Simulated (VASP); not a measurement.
# Electronic density of states of MgH₂

MgH₂ in the tetragonal space group P4₂/mnm; a = 4.482 Å and c = 3.007 Å. An AM05 calculation by VASP (8 × 8 × 11 k-points). The cell was relaxed with AM05. Zero is the top of the valence band.

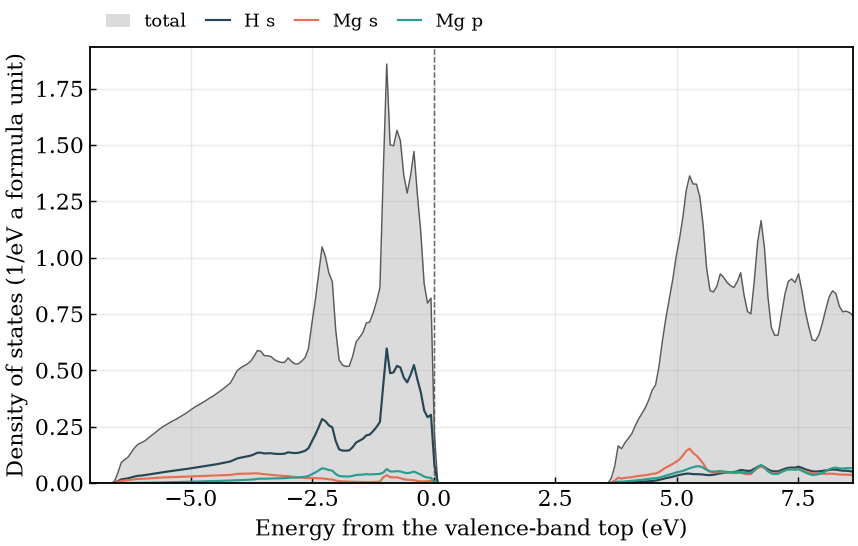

A gap of 3.62 eV parts the filled from the empty states on this mesh. A run along a band path gives 3.51 eV. From about −6.6 eV up to zero the filled states follow one another without a break and hold 4 electrons a formula unit. Gaps from AM05 tend to fall short of measured ones. What lies between the atoms' spheres is in the total alone.

Run time: 9 s on 4 MPI ranks of Intel Xeon Platinum 8559C (Emerald Rapids), shared host (VASP, SCF and DOS, AM05, MgH2, 6 atoms, k-mesh 8×8×11, cutoff 400 eV).
